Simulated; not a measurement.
# BaSi₂: phonon dispersion

BaSi₂ (space group P3̄m1, No. 164), a = 4.032 Å and c = 5.214 Å. Frequencies computed with PBEsol by linear response on a 3 × 3 × 3 mesh of wavevectors (a plane-wave cutoff of 420 eV and 9 × 9 × 6 k-points), at the computed lattice constants. The density of states is smoothed a little. Dots mark the points of the path between which the lines are smooth curves.

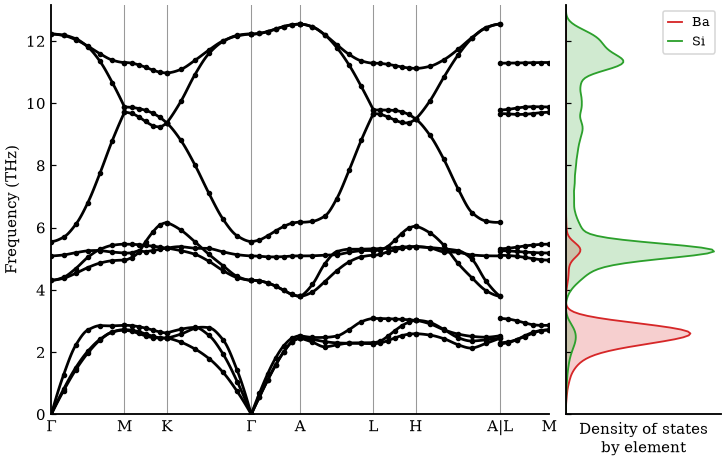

## Read from the plot

1. What is the widest gap in the spectrum on these lines?
2. What is the highest frequency on the path, in THz and in cm⁻¹?
3. How many atoms does the primitive cell hold, judging by the number of branches?

## Answers

1. It runs from 3.08 to 3.79 THz, with three branches below it.
2. 12.54 THz, which is 418 cm⁻¹.
3. Three: there are 9 branches, three for each atom.

Ba has most of the kinetic energy under the gap (about 90 %), Si over it (about 95 %).

Run time: 59 s on 1 × NVIDIA GB200 (shared by up to 2 runs) with 16 threads of Arm Neoverse V2, shared host (DFPT phonons and electron-phonon coupling, PBEsol, BaSi2, 3 atoms, k-mesh 9×9×6, cutoff 420 eV, q-mesh 3×3×3, dense mesh 18×18×12).
